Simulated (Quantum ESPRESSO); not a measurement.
# The K edge of P: what the core hole does

P, trigonal, space group R3̄m (No. 166), with a = 3.451 Å and c = 9.389 Å. The absorbing P atom has three P at 2.29 Å as nearest neighbours. Quantum ESPRESSO's XSpectra gave the spectrum, with LDA and dipole transitions into the empty bands. Each line is drawn as a Lorentzian of 0.4 eV half width that widens to 1.75 eV at 25 eV.

Both curves are for the same site and scaled to the same mean over the first 20 eV, so a change of the whole doesn't show. Each counts energy from its own Fermi level.

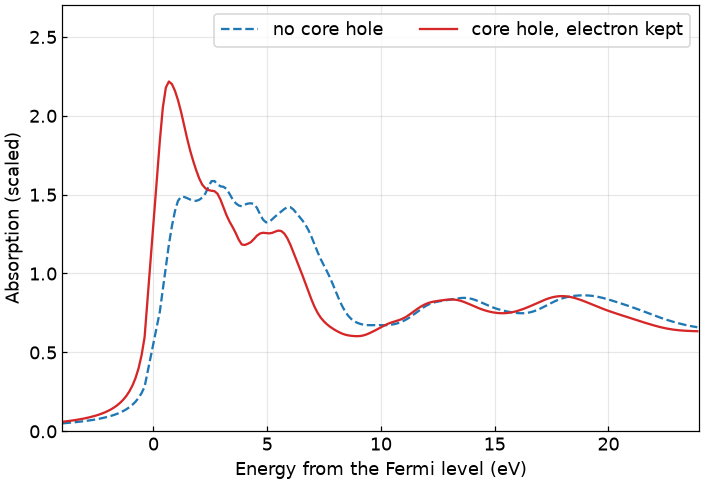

With the hole, the first 6 eV of the scaled curve hold 11 % more weight than without it. Point by point the curves differ by up to 52 % of the greatest height. A strong maximum moves from 1.3 to 0.7 eV and grows to 1.5 times its height. The cell is small for a core hole: its images are 6.9 Å away. Whether P takes this structure at room conditions isn't tested here.

The underlying crystal structure is not the ambient form of P, or its cell was measured under non-ambient conditions.

Unless a measurement is named, the values are calculated.

What the underlying runs cost (LDA, P, cutoff 40 Ry), all on 4 MPI ranks of Arm Neoverse V1, shared host:

| program | run | atoms | k-mesh | core hole | wall time |
| --- | --- | --- | --- | --- | --- |
| Quantum ESPRESSO's pw.x | SCF | 2 | 9×9×9 | – | 3.8 s |
| Quantum ESPRESSO's xspectra.x | absorption spectrum | 2 | 10×10×10 | – | 67 s |
| Quantum ESPRESSO's pw.x | SCF | 16 | 5×5×5 | XCH | 62 s |
| Quantum ESPRESSO's xspectra.x | absorption spectrum | 16 | 6×6×6 | XCH | 7.1 min |

Each time is that of one step. Some steps read the files of earlier runs, which need not all be listed here.

[This study's Quantum ESPRESSO runs used version 7.5.]
